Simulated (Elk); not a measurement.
# CsI: which peaks come from the k-mesh?

CsI in the cubic space group Pm3̄m; a = 4.567 Å. Two runs with PBEsol in Elk differ in the mesh of k-points alone. The plot shows ε₂, with Lorentzian lines of 0.20 eV full width.

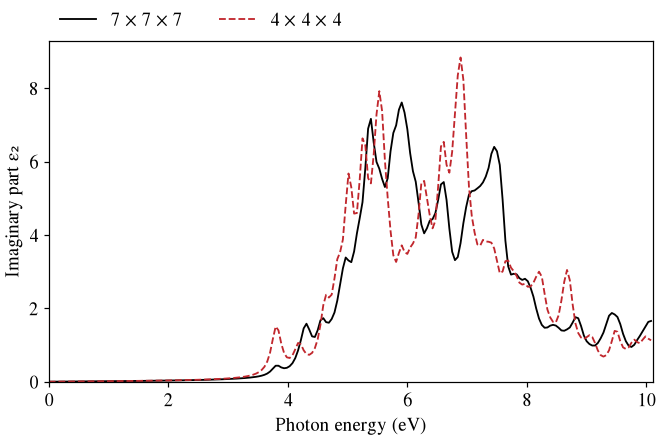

The two curves differ by up to 57 % of the tallest peak. The coarse mesh has peaks at 5.0, 6.9 and 8.7 eV where the fine one gives less than two thirds of the height. With few points each transition shows as a line of its own, so such peaks belong largely to the sampling, not to the crystal. The finer curve still shows ripples too, so it isn't settled either. The dielectric constant ε∞ is less sensitive: 3.82 on the coarse mesh and 3.76 on the fine one.

Values given without a source come from calculations.

Measured cost of this study's runs, whether or not they are used above (Elk, PBEsol, LAPW, CsI, 2 atoms), all on 4 threads of Arm Neoverse V1, shared host:

| run | k-mesh | wall time |
| --- | --- | --- |
| SCF | 7×7×7 | 9.7 s |
| independent-particle spectrum | 7×7×7 | 0.83 s |
| SCF | 4×4×4 | 5.9 s |
| independent-particle spectrum | 4×4×4 | 0.5 s |

Each time is that of one step. Some steps read the files of earlier runs, which need not all be listed here.
